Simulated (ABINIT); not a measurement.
## Run report: TiAu, positron calculation (part 1 of 2)

- system: TiAu (4 atoms in the cell)
- method: Kohn-Sham DFT of a periodic cell, PBEsol, JTH PAW PBE v2.0, no spin polarisation (ABINIT 10.8.3)

The structure derives from a Materials Project entry.

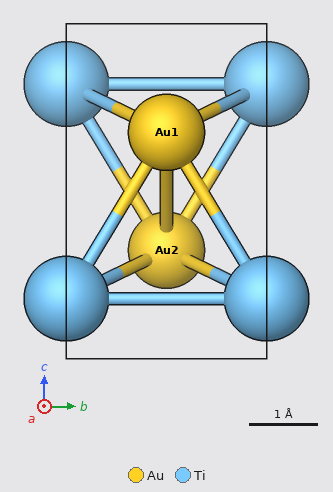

Figure 1. The structure as given in the input (ball-and-stick view of the cell of the calculation, along the a axis; atoms are numbered from 1 in the order of the input). An atom can appear more than once, as a periodic image. Near neighbours in the periodic cell (some may lie outside the picture): Au has 4 Au at 2.89 to 2.96 Å and 8 Ti at 2.83 to 2.90 Å; Ti has 8 Au at 2.83 to 2.90 Å and 4 Ti at 2.91 to 2.96 Å.

**Summary**

```json
{"quantity": "outcome", "value": "converged"}
{"quantity": "space group (tolerance 0.01 Å)", "value": "Pmma (51)"}
{"quantity": "electrons treated", "value": "46"}
{"quantity": "free energy", "value": "−5051.6394 eV"}
{"quantity": "positron lifetime (one of the program's estimates)", "value": "127.6 ps"}
{"quantity": "Fermi energy", "value": "8.093 eV"}
{"quantity": "gap on the k-point mesh", "value": "none (metallic)"}
{"quantity": "pressure", "value": "−5.67 GPa"}
{"quantity": "largest force (length of the vector)", "value": "0.348 eV/Å"}
{"quantity": "hardware", "value": "1 thread of Arm Neoverse V1, 112 GiB of memory available, shared host"}
{"quantity": "wall time", "value": "95 s"}
{"quantity": "peak memory", "value": "0.12 GiB"}
```

**Remarks**

Points of doubt noted for this run: cutoff too low for stress; PAW basis incomplete for positron. Spin–orbit coupling is left out, which matters for Au.

**Input file**
```
# Datasets
ndtset 2

# Pseudopotentials
pp_dirpath "./"
pseudos "Au.GGA_PBE-JTH.xml, Ti.GGA_PBE-JTH.xml"

# Structure
acell 3*1.0 Angstrom
rprim
     4.6150713700     0.0000000000     0.0000000000
     0.0000000000     2.9551944000     0.0000000000
     0.0000000000     0.0000000000     4.9475130000
ntypat 2
znucl 79 22
natom 4
typat 1 1 2 2
chkprim 0
chksymtnons 0
tolsym 1.0e-6
xred
            3/4            1/2   0.6758895200
            1/4            1/2   0.3241104800
            3/4            0.0   0.1798094900
            1/4            0.0   0.8201905100

# Plane-wave basis
ecut 408.170794 eV
pawecutdg 30.0

# Exchange and correlation
ixc -116133

# SCF cycle
nstep 80

# Output
iomode 3
prteig 0
prtebands 0
prtwf 0

# Dataset 1: electrons
kptopt1 1
ngkpt1 4 6 4
nshiftk1 1
shiftk1 0.0 0.0 0.0
nband1 28
occopt1 4
tsmear1 0.00367493
tolvrs1 1.0e-10
prtden1 1

# Dataset 2: positron in the electrons' density
positron2 1
ixcpositron2 11
getden2 1
kptopt2 0
nkpt2 1
kpt2 0.0 0.0 0.0
nband2 1
occopt2 2
occ2 1.0
posocc2 1.0
toldfe2 1.0e-7
nline2 10
nnsclo2 2
optforces2 0
optstress2 0
prtden2 0
```

Command:
```bash
abinit run.abi > log 2>&1
```

**What the program printed**
```
.Version 10.8.3 of ABINIT
 DATASET    1 : space group Pm m a (# 51); Bravais oP (primitive ortho.)
================================================================================
 Values of the parameters that define the memory need for DATASET  1.
     intxc =       0    ionmov =       0      iscf =      17    lmnmax =      18
     lnmax =       6     mgfft =      36  mpssoang =       3    mqgrid =    3001
     natom =       4  nloc_mem =       2    nspden =       1   nspinor =       1
    nsppol =       1      nsym =       8    n1xccc =       1    ntypat =       2
    occopt =       4   xclevel =       2
       mpw =        1278          nfft =       23040          nkpt =          36
 PAW method is used; the additional fine FFT grid is defined by:
   mgfftf=        48    nfftf =     64800
================================================================================
================================================================================

 DATASET    2 : space group Pm m a (# 51); Bravais oP (primitive ortho.)
================================================================================
 Values of the parameters that define the memory need for DATASET  2.
     intxc =       0    ionmov =       0      iscf =      17    lmnmax =      18
     lnmax =       6     mgfft =      36  mpssoang =       3    mqgrid =    3001
     natom =       4  nloc_mem =       2    nspden =       1   nspinor =       1
    nsppol =       1      nsym =       8    n1xccc =       1    ntypat =       2
    occopt =       2   xclevel =       2
       mpw =         628          nfft =       23040          nkpt =           1
 PAW method is used; the additional fine FFT grid is defined by:
   mgfftf=        48    nfftf =     64800
================================================================================
================================================================================

--------------------------------------------------------------------------------
------------- Echo of variables that govern the present computation ------------
--------------------------------------------------------------------------------
 -outvars: echo values of preprocessed input variables --------
            acell      1.8897261259E+00  1.8897261259E+00  1.8897261259E+00 Bohr
              amu      1.96966540E+02  4.78800000E+01
          chkprim           0
      chksymtnons           0
             ecut      1.50000000E+01 Hartree
           getden1          0
           getden2          1
              ixc     -116133
      ixcpositron1          1
      ixcpositron2         11
           jdtset        1    2
           kptopt1          1
           kptopt2          0
         kptrlatt        4    0    0      0    6    0      0    0    4
          kptrlen1     3.35070484E+01
          kptrlen2     3.00000000E+01
            natom           4
            nband1         28
            nband2          1
           ndtset           2
            ngfft          32      20      36
          ngfftdg          45      30      48
             nkpt1         36
             nkpt2          1
            nline1          4
            nline2         10
           nnsclo1          0
           nnsclo2          2
            nstep          80
             nsym           8
           ntypat           2
           occopt1          4
           occopt2          2
        optforces1          2
        optforces2          0
        optstress1          1
        optstress2          0
        pawecutdg      3.00000000E+01 Hartree
         positron1          0
         positron2          1
           prtden1          1
           prtden2          0
        prtebands           0
           prteig           0
            prtwf           0
            rprim      4.6150713700E+00  0.0000000000E+00  0.0000000000E+00
                       0.0000000000E+00  2.9551944000E+00  0.0000000000E+00
                       0.0000000000E+00  0.0000000000E+00  4.9475130000E+00
           shiftk1     0.00000000E+00  0.00000000E+00  0.00000000E+00
           shiftk2     5.00000000E-01  5.00000000E-01  5.00000000E-01
          spgroup          51
           toldfe1     0.00000000E+00 Hartree
           toldfe2     1.00000000E-07 Hartree
           tolsym      1.00000000E-06
           tolvrs1     1.00000000E-10
           tolvrs2     0.00000000E+00
           tsmear1     3.67493000E-03 Hartree
           tsmear2     1.00000000E-02 Hartree
            typat      1  1  2  2
           useylm           1
           xangst      3.4613035275E+00  1.4775972000E+00  3.3439721868E+00
                       1.1537678425E+00  1.4775972000E+00  1.6035408132E+00
                       3.4613035275E+00  0.0000000000E+00  8.8960978930E-01
                       1.1537678425E+00  0.0000000000E+00  4.0579032107E+00
            xcart      6.5409157056E+00  2.7922540324E+00  6.3191916056E+00
                       2.1803052352E+00  2.7922540324E+00  3.0302529687E+00
                       6.5409157056E+00  0.0000000000E+00  1.6811188607E+00
                       2.1803052352E+00  0.0000000000E+00  7.6683257137E+00
             xred      7.5000000000E-01  5.0000000000E-01  6.7588952000E-01
                       2.5000000000E-01  5.0000000000E-01  3.2411048000E-01
                       7.5000000000E-01  0.0000000000E+00  1.7980949000E-01
                       2.5000000000E-01  0.0000000000E+00  8.2019051000E-01
            znucl       79.00000   22.00000

================================================================================

 chkinp: Checking input parameters for consistency, jdtset=   1.

 chkinp: Checking input parameters for consistency, jdtset=   2.

================================================================================
== DATASET  1 ==================================================================

--- !DatasetInfo
iteration_state: {dtset: 1, }
dimensions: {natom: 4, nkpt: 36, mband: 28, nsppol: 1, nspinor: 1, nspden: 1, mpw: 1278, }
cutoff_energies: {ecut:  15.0, pawecutdg:  30.0, }
electrons: {nelect:   4.60000000E+01, charge:   0.00000000E+00, occopt:   4.00000000E+00, tsmear:   3.67493000E-03, }
meta: {optdriver: 0, ionmov: 0, optcell: 0, iscf: 17, paral_kgb: 0, }
...

 Real(R)+Recip(G) space primitive vectors, cartesian coordinates (Bohr,Bohr^-1):
 R(1)=  8.7212209  0.0000000  0.0000000  G(1)=  0.1146628  0.0000000  0.0000000
 R(2)=  0.0000000  5.5845081  0.0000000  G(2)=  0.0000000  0.1790668  0.0000000
 R(3)=  0.0000000  0.0000000  9.3494446  G(3)=  0.0000000  0.0000000  0.1069582
 Unit cell volume ucvol=  4.5535281E+02 bohr^3
 Angles (23,13,12)=  9.00000000E+01  9.00000000E+01  9.00000000E+01 degrees

 Coarse grid specifications (used for wave-functions):

 getcut: wavevector=  0.0000  0.0000  0.0000  ngfft=  32  20  36
         ecut(hartree)=     15.000   => boxcut(ratio)=   2.05416

 Fine grid specifications (used for densities):

 getcut: wavevector=  0.0000  0.0000  0.0000  ngfft=  45  30  48
         ecut(hartree)=     30.000   => boxcut(ratio)=   2.04621

--- Pseudopotential description ------------------------------------------------
- pspini: atom type   1  psp file is ./Au.GGA_PBE-JTH.xml
 Pseudopotential format is: paw10
 basis_size (lnmax)=  6 (lmn_size= 18), orbitals=   0   0   1   1   2   2
 Spheres core radius: rc_sph= 2.50869560
 Shapefunction is SIN type: shapef(r)=[sin(pi*r/rshp)/(pi*r/rshp)]**2
 Radius for shape functions =  2.26305713
 Compensation charge density is not taken into account in XC energy/potential

- pspini: atom type   2  psp file is ./Ti.GGA_PBE-JTH.xml
 Pseudopotential format is: paw10
 basis_size (lnmax)=  6 (lmn_size= 18), orbitals=   0   0   1   1   2   2
 Spheres core radius: rc_sph= 2.30802695
 Shapefunction is BESSEL type: shapef(r,l)=aa(1,l)*jl(q(1,l)*r)+aa(2,l)*jl(q(2,l)*r)
 Radius for shape functions =  2.01037111
 Compensation charge density is not taken into account in XC energy/potential

   5.58409404E+03                                ecore*ucvol(ha*bohr**3)
--------------------------------------------------------------------------------

================================================================================

--- !BeginCycle
iteration_state: {dtset: 1, }
solver: {iscf: 17, nstep: 80, nline: 4, wfoptalg: 10, }
tolerances: {tolvrs: 1.00E-10, }
...

     iter   Etot(hartree)      deltaE(h)  residm     nres2
 ETOT  1  -183.58466032316    -1.836E+02 7.684E+00 2.684E+01
 ETOT  2  -185.86018109393    -2.276E+00 7.891E-02 2.419E+01
 ETOT  3  -185.64198535222     2.182E-01 6.660E-02 3.307E+00
 ETOT  4  -185.64599043516    -4.005E-03 1.572E-02 1.126E+00
 ETOT  5  -185.64292482863     3.066E-03 8.061E-03 7.959E-01
 ETOT  6  -185.64281442772     1.104E-04 3.976E-03 1.477E-01
 ETOT  7  -185.64446508423    -1.651E-03 1.999E-03 1.193E-01
 ETOT  8  -185.64452656099    -6.148E-05 2.982E-03 8.449E-02
 ETOT  9  -185.64432202800     2.045E-04 2.552E-03 2.169E-02
 ETOT 10  -185.64434411601    -2.209E-05 2.442E-03 1.860E-02
 ETOT 11  -185.64433889025     5.226E-06 1.194E-03 7.947E-03
 ETOT 12  -185.64432507367     1.382E-05 1.243E-03 1.575E-03
 ETOT 13  -185.64432677643    -1.703E-06 6.029E-04 3.776E-04
 ETOT 14  -185.64432574129     1.035E-06 4.567E-04 2.888E-04
 ETOT 15  -185.64432556743     1.739E-07 6.765E-04 1.685E-04
 ETOT 16  -185.64432506398     5.034E-07 4.094E-04 1.462E-06
 ETOT 17  -185.64432514554    -8.155E-08 5.810E-04 3.190E-06
 ETOT 18  -185.64432513878     6.763E-09 2.985E-04 1.436E-06
 ETOT 19  -185.64432513116     7.612E-09 4.124E-04 2.582E-08
 ETOT 20  -185.64432513525    -4.086E-09 2.065E-04 1.655E-07
 ETOT 21  -185.64432513481     4.397E-10 2.581E-04 1.719E-08
 ETOT 22  -185.64432513486    -4.616E-11 1.608E-04 2.287E-09
 ETOT 23  -185.64432513485     8.811E-12 1.753E-04 2.752E-09
 ETOT 24  -185.64432513485     8.527E-14 1.204E-04 2.407E-09
 ETOT 25  -185.64432513480     4.465E-11 1.101E-04 2.340E-10
 ETOT 26  -185.64432513479     1.398E-11 8.754E-05 1.943E-12

 At SCF step   26       nres2   =  1.94E-12 < tolvrs=  1.00E-10 =>converged.

 Cartesian components of stress tensor (hartree/bohr^3)
  sigma(1 1)=  1.47603917E-04  sigma(3 2)=  0.00000000E+00
  sigma(2 2)=  2.72344025E-04  sigma(3 1)=  0.00000000E+00
  sigma(3 3)=  1.58417931E-04  sigma(2 1)=  0.00000000E+00

--- !ResultsGS
iteration_state: {dtset: 1, }
comment   : Summary of ground state results
lattice_vectors:
- [  8.7212209,   0.0000000,   0.0000000, ]
- [  0.0000000,   5.5845081,   0.0000000, ]
- [  0.0000000,   0.0000000,   9.3494446, ]
lattice_lengths: [   8.72122,    5.58451,    9.34944, ]
lattice_angles: [ 90.000,  90.000,  90.000, ] # degrees, (23, 13, 12)
lattice_volume:   4.5535281E+02
convergence: {deltae:  1.398E-11, res2:  1.943E-12, residm:  8.754E-05, diffor: null, }
etotal    :  -1.85644325E+02
entropy   :   0.00000000E+00
fermie    :   2.97401466E-01
cartesian_stress_tensor: # hartree/bohr^3
- [  1.47603917E-04,   0.00000000E+00,   0.00000000E+00, ]
- [  0.00000000E+00,   2.72344025E-04,   0.00000000E+00, ]
- [  0.00000000E+00,   0.00000000E+00,   1.58417931E-04, ]
pressure_GPa:  -5.6720E+00
xred      :
- [  7.5000E-01,   5.0000E-01,   6.7589E-01, Au]
- [  2.5000E-01,   5.0000E-01,   3.2411E-01, Au]
- [  7.5000E-01,   0.0000E+00,   1.7981E-01, Ti]
- [  2.5000E-01,   0.0000E+00,   8.2019E-01, Ti]
cartesian_forces: # hartree/bohr
- [ -7.76985656E-22,  -0.00000000E+00,   2.79655288E-03, ]
- [  7.76985656E-22,  -0.00000000E+00,  -2.79655288E-03, ]
- [ -3.88492828E-22,  -0.00000000E+00,   6.76546578E-03, ]
- [  3.88492828E-22,  -0.00000000E+00,  -6.76546578E-03, ]
force_length_stats: {min:   2.79655288E-03, max:   6.76546578E-03, mean:   4.78100933E-03, }
...

 Integrated electronic density in atomic spheres:
 ------------------------------------------------
 Atom  Sphere_radius  Integrated_density
    1        2.50870          9.59340904
    2        2.50870          9.59340904
    3        2.30803         10.09664938
    4        2.30803         10.09664938

================================================================================

 ----iterations are completed or convergence reached----
```
